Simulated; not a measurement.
# CO2 with SbH3: superposition error and deformation, part 3 of 3

Gaussian basis. Earlier steps stand in the parts before.

### Step 25. B97M-V/def2-TZVPPD

The inputs:

free-a/in.yaml

```yaml
crystal:
  periodic: [false, false, false]
  atoms:
    - {symbol: O, position_ang: [-1.093164, -0.057730, -1.905362]}
    - {symbol: C, position_ang: [0.045292, -0.052452, -2.110436]}
    - {symbol: O, position_ang: [1.183750, -0.047173, -2.315511]}
basis:
  gaussian: {orbitals: "def2-TZVPPD.json"}
hamiltonian: {xc: {name: B97M-V}}
```

free-b/in.yaml

```yaml
crystal:
  periodic: [false, false, false]
  atoms:
    - {symbol: Sb, position_ang: [-0.733958, 0.036881, 1.756069]}
    - {symbol: H, position_ang: [0.538043, 0.078237, 2.894095]}
    - {symbol: H, position_ang: [0.018091, 1.242448, 0.809571]}
    - {symbol: H, position_ang: [0.041946, -1.200311, 0.871674]}
basis:
  gaussian: {orbitals: "def2-TZVPPD.json"}
hamiltonian: {xc: {name: B97M-V}}
```

The same command starts each run, in its folder.

Run with:

```bash
$ dft run in.yaml --threads 4 --pin off --events-out ev --progress --plain --max-ram 9574MiB
```

Log of free-a, shortened:

```text
Functional definition: B97M-V
  name "B97M-V"
  cite "Mardirossian & Head-Gordon, J. Chem. Phys. 142, 074111 (2015) doi:10.1063/1.4907719"
  cite "Becke, J. Chem. Phys. 107, 8554 (1997) doi:10.1063/1.475007"
  cite "Vydrov & Van Voorhis, J. Chem. Phys. 133, 244103 (2010) doi:10.1063/1.3521275"
  # Of w^i u^j: cxij and so on, Table III.
[...]
  gx(w, u) = cx00 + cx01*u + cx02*u^2 + (cx10 + cx11*u)*w
[...]
  gos(w, u) = cos00 + cos01*u + cos03*u^3 + cos10*w + cos32*w^3*u^2
[...]
      + integral(e_c_pw_mod_opposite_spin*gos(b97_w_opposite, b97_u_opposite)) + vv10(b, c)
542 factors; their error is unknown
[...]
mean field -5132.82963768 eV, -188.6280100280 hartree, gradient 2.8e-5 eV, S^2 0.000000; 0 other end points of the search recorded, 0 dependent functions left out
reference -5132.82970190 eV, -188.6280123879 hartree; 11, 11 occupied and 106, 106 virtual orbitals, 542 factors
Total energy: -5132.82970190 eV, -188.6280123879 hartree
```

Log of free-b, shortened:

```text
[... 5 set-up lines as earlier in the session ...]
  # Of w^i u^j: cxij and so on, Table III.
[...]
  gx(w, u) = cx00 + cx01*u + cx02*u^2 + (cx10 + cx11*u)*w
[...]
  gos(w, u) = cos00 + cos01*u + cos03*u^3 + cos10*w + cos32*w^3*u^2
[...]
      + integral(e_c_pw_mod_opposite_spin*gos(b97_w_opposite, b97_u_opposite)) + vv10(b, c)
590 factors; their error is unknown
[...]
mean field -6585.99687722 eV, -242.0309210888 hartree, gradient 2.4e-5 eV, S^2 0.000000; 0 other end points of the search recorded, 0 dependent functions left out
reference -6585.99693001 eV, -242.0309230288 hartree; 13, 13 occupied and 94, 94 virtual orbitals, 590 factors
Total energy: -6585.99693001 eV, -242.0309230288 hartree
```

Times: 0.5 s (free-a), 0.65 s (free-b) on 4 threads of AMD EPYC 9R45, shared host.

### Step 26. HSE06-D4/def2-TZVPPD

Each input of step 25 (free-a, free-b) changes in the same lines:

```diff
-hamiltonian: {xc: {name: B97M-V}}
+hamiltonian: {xc: hse06, dispersion: d4}
```

One command serves all of them, each in its own folder.

Run with:

```bash
$ dft run in.yaml --threads 4 --pin off --events-out ev --progress --plain --max-ram 9574MiB
```

free-a printed, shortened:

```text
[... 6 set-up lines as earlier in the session ...]
[...]
542 factors; their error is unknown
36 factors; integrals over basis functions are off by at most 2.0e-4 eV
[...]
mean field -5128.23352319 eV, -188.4591059356 hartree, gradient 6.1e-5 eV, S^2 0.000000; 0 other end points of the search recorded, 0 dependent functions left out
reference -5128.23356813 eV, -188.4591075871 hartree; 11, 11 occupied and 106, 106 virtual orbitals, 542 factors
Total energy: -5128.25343477 eV, -188.4598376727 hartree
```

Output in free-b, shortened:

```text
[... 6 set-up lines as earlier in the session ...]
[...]
660 factors; their error is unknown
59 factors; integrals over basis functions are off by at most 6.6e-6 eV
[...]
mean field -6585.91865509 eV, -242.0280464784 hartree, gradient 3.0e-5 eV, S^2 0.000000; 0 other end points of the search recorded, 0 dependent functions left out
reference -6585.91869063 eV, -242.0280477845 hartree; 13, 13 occupied and 94, 94 virtual orbitals, 660 factors
Total energy: -6585.95052123 eV, -242.0292175374 hartree
```

They took 0.25 s (free-a), 0.3 s (free-b) on 4 threads of AMD EPYC 9R45, shared host.

### Step 27. CCSD(T)/def2-TZVPPD

Each input of step 26 (free-a, free-b) changes in the same lines:

```diff
-hamiltonian: {xc: hse06, dispersion: d4}
+correlation: {method: ccsd_t}
```

The same command starts each run, in its folder.

Run with:

```bash
$ dft run in.yaml --threads 4 --pin off --events-out ev --progress --plain --max-ram 9574MiB
```

free-a printed, shortened:

```text
[... 4 set-up lines as earlier in the session ...]
[...]
745 factors; integrals over basis functions are off by at most 9.3e-4 eV
[...]
mean field -5108.05452062 eV, -187.7175412690 hartree, gradient 7.8e-7 eV, S^2 0.000000; 0 other end points of the search recorded, 0 dependent functions left out
3 core orbitals not correlated: weight in the atoms' cores, before any rotation towards them, 1.000 or more for the frozen orbitals, at most 0.000 for the correlated occupied ones
reference -5108.05452062 eV, -187.7175412690 hartree; 8, 8 occupied and 106, 106 virtual orbitals, 745 factors
second order -16.32819169 eV of doubles, -0.00000000 eV of singles
cycle   1  -15.49528478 eV  change    8.3e-1 eV  update   1.2e-1
[...]
cycle   8  -16.09001917 eV  change   -1.2e-5 eV  update   1.9e-5
perturbative correction -0.77112753 eV, -0.0283384141 hartree
Total energy: -5124.91566732 eV, -188.3371769814 hartree
```

Log of free-b, shortened:

```text
[... 4 set-up lines as earlier in the session ...]
[...]
766 factors; integrals over basis functions are off by at most 7.0e-4 eV
[...]
mean field -6557.41501693 eV, -240.9805570968 hartree, gradient 1.4e-6 eV, S^2 0.000000; 0 other end points of the search recorded, 0 dependent functions left out
4 core orbitals not correlated: weight in the atoms' cores, before any rotation towards them, 1.000 or more for the frozen orbitals, at most 0.000 for the correlated occupied ones
reference -6557.41501693 eV, -240.9805570968 hartree; 9, 9 occupied and 94, 94 virtual orbitals, 766 factors
second order -10.07343927 eV of doubles, -0.00000000 eV of singles
cycle   1  -10.02369640 eV  change    5.0e-2 eV  update   7.8e-2
[...]
cycle   9  -10.35717976 eV  change   -6.6e-7 eV  update   7.4e-6
perturbative correction -0.26849081 eV, -0.0098668554 hartree
Total energy: -6568.04068751 eV, -241.3710432880 hartree
```

Times: 0.8 s (free-a), 0.75 s (free-b) on 4 threads of AMD EPYC 9R45, shared host.

### Step 28. The split

| method | interaction with counterpoise (kJ/mol) | without | superposition error | deformation | binding energy |
| --- | --- | --- | --- | --- | --- |
| PBE-D4 | -6.00 | -6.13 | 0.14 | -0.09 | -6.08 |
| revPBE-D4 | -4.98 | -5.12 | 0.14 | -0.10 | -5.07 |
| BLYP-D4 | -5.17 | -5.33 | 0.16 | -0.10 | -5.27 |
| r2SCAN-D4 | -5.48 | -5.66 | 0.18 | -0.01 | -5.49 |
| B97M-V | -5.60 | -5.71 | 0.11 | -0.01 | -5.61 |
| PBE0-D4 | -5.58 | -5.70 | 0.12 | 0.02 | -5.56 |
| B3LYP-D4 | -5.66 | -5.80 | 0.14 | -0.01 | -5.67 |
| HSE06-D4 | -5.55 | -5.67 | 0.12 | 0.02 | -5.53 |
| wB97X-V | -5.55 | -5.67 | 0.12 | 0.11 | -5.45 |
| wB97M-V | -5.56 | -5.71 | 0.15 | 0.09 | -5.47 |
| B2PLYP | -1.63 | -2.43 | 0.81 | 0.07 | -1.56 |
| Hartree-Fock | 1.67 | 1.55 | 0.12 | 0.21 | 1.87 |
| MP2 | -5.05 | -7.43 | 2.37 | 0.17 | -4.88 |
| CCSD | -3.43 | -5.61 | 2.19 | 0.12 | -3.30 |
| CCSD(T) | -4.48 | -6.89 | 2.40 | 0.10 | -4.39 |

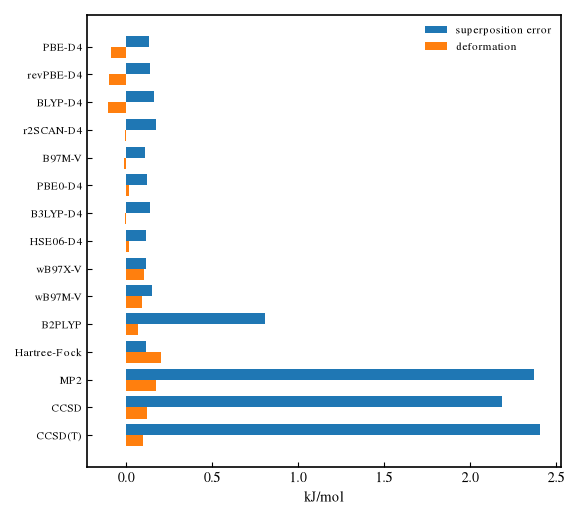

Superposition error and deformation energy by method.

### Step 29. Results

This closing draws on all 3 parts.

| quantity | value |
| --- | --- |
| interaction, CCSD(T) | -4.48 kJ/mol |
| superposition error | 2.40 kJ/mol |
| deformation | 0.10 kJ/mol |
| binding energy | -4.39 kJ/mol |

**Reading.** In this basis the superposition error is 2.40 kJ/mol for CCSD(T) and 0.14 kJ/mol on average for the plain functionals: correlated methods borrow far more, since they need many more functions to converge. Deformation takes back 2 % of the interaction. The free shapes are PBE0-D4 minima, so other methods can show a small negative deformation energy.
